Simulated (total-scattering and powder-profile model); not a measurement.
# Distances between atoms in VAu₄: the function G(r)

VAu₄ in the tetragonal space group I4/m, a = 6.491 Å and c = 4.030 Å (computed by DFT). G(r) = 4πr(ρ(r) − ρ₀) was simulated for X-rays from the atoms' positions and thermal motion, cut at Q = 18 Å⁻¹ as a measurement would be.

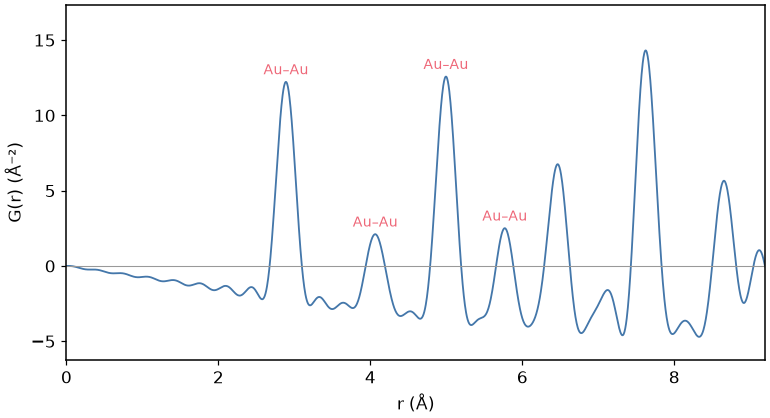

Au–Au pairs make the first peak, at 2.89 Å. In the structure Au has nine Au neighbours at 2.83 to 2.98 Å. V–Au pairs at 2.86 to 2.90 Å lie under the same peak or beside it. Next come Au–Au pairs at 4.03 to 4.10 Å, V–V pairs at 4.03 Å and V–Au pairs at 4.14 Å. With X-rays a pair counts by the product of its electrons: Au–Au weighs 12 times as much as V–V. Below the first distance there are no pairs, so G(r) falls along −4πρ₀r, here with ρ₀ = 0.059 atoms/Å³; the ripples on that line and between the peaks come from the cut at Q = 18 Å⁻¹.

| pair | distance (Å) | neighbours per first atom |
| --- | --- | --- |
| Au–Au | 2.83 to 2.98 | 9 |
| V–Au | 2.86 to 2.90 | 12 |
| Au–Au | 4.03 to 4.10 | 5 |
| V–V | 4.03 | 2 |
| V–Au | 4.14 | 4 |
| Au–Au | 4.95 to 5.05 | 20 |
| V–Au | 4.96 to 5.04 | 16 |
